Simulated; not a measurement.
# LaScO₃: valence photoemission at four photon energies

LaScO₃, orthorhombic, space group Pnma (No. 62), a = 5.791 Å, b = 8.095 Å and c = 5.680 Å. Calculated with the PBE+U functional (a plane-wave cutoff of 420 eV and 4 × 4 × 4 k-points); the density of states was taken on 6 × 6 × 8 k-points. An effective U acts on La f (6 eV). Each shell's density of states is weighted with its atomic cross section and broadened (Gaussian of 0.15 eV, Lorentzian of 0.2 eV growing by 0.05 eV per eV of depth).

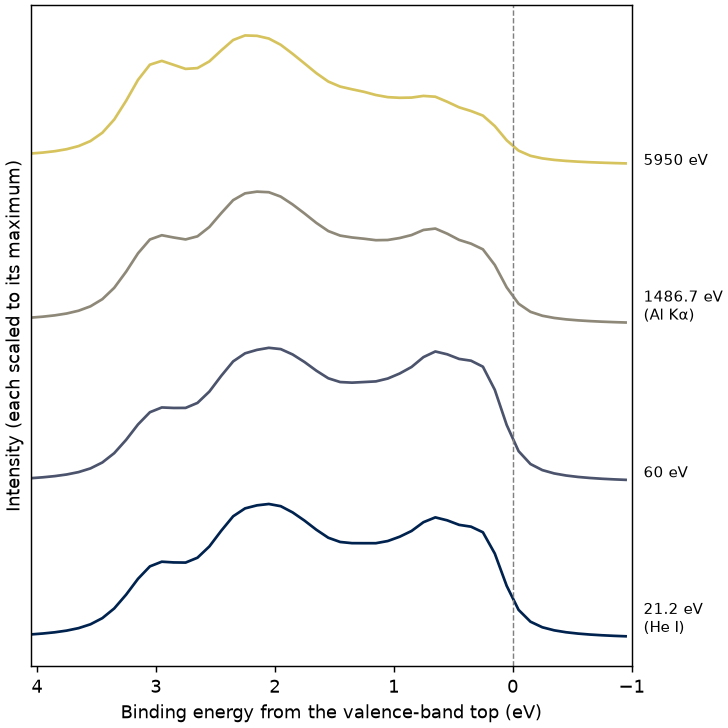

Shares of the plotted intensity:

| photon energy | O 2p (%) | La 5d (%) | Sc 3d (%) | La 5p (%) |
| --- | --- | --- | --- | --- |
| 21.2 eV (He I) | 86 | 7 | 7 | 0 |
| 60 eV | 89 | 1 | 9 | 0 |
| 1486.7 eV (Al Kα) | 42 | 38 | 3 | 2 |
| 5950 eV | 15 | 50 | 1 | 8 |

La 5d gives 7 % of the plotted intensity at 21.2 eV and 50 % at 5950 eV. Other strong lines lie outside the plot: La 5p at 13.6 eV (with 1486.7 and 5950 eV photons), O 2s at 16.1 eV (with 1486.7 eV photons), Sc 3p at 25.6 eV (with 1486.7 and 5950 eV photons) and La 5s at 30.4 eV (with 1486.7 and 5950 eV photons). Spin–orbit coupling, left out here, splits the La 5p line. With the lifetime broadening chosen here, their tails reach into the plot and count in the shares.

Measured spectra hold satellites and a background too, and their peaks are shifted by self-energy effects.

Measured cost: 99 s on 4 threads of Arm Neoverse V2, shared host (SCF, bands and DOS, PBE+U, LaScO3, 20 atoms, k-mesh 4×4×4, cutoff 420 eV, dense mesh 6×6×8).
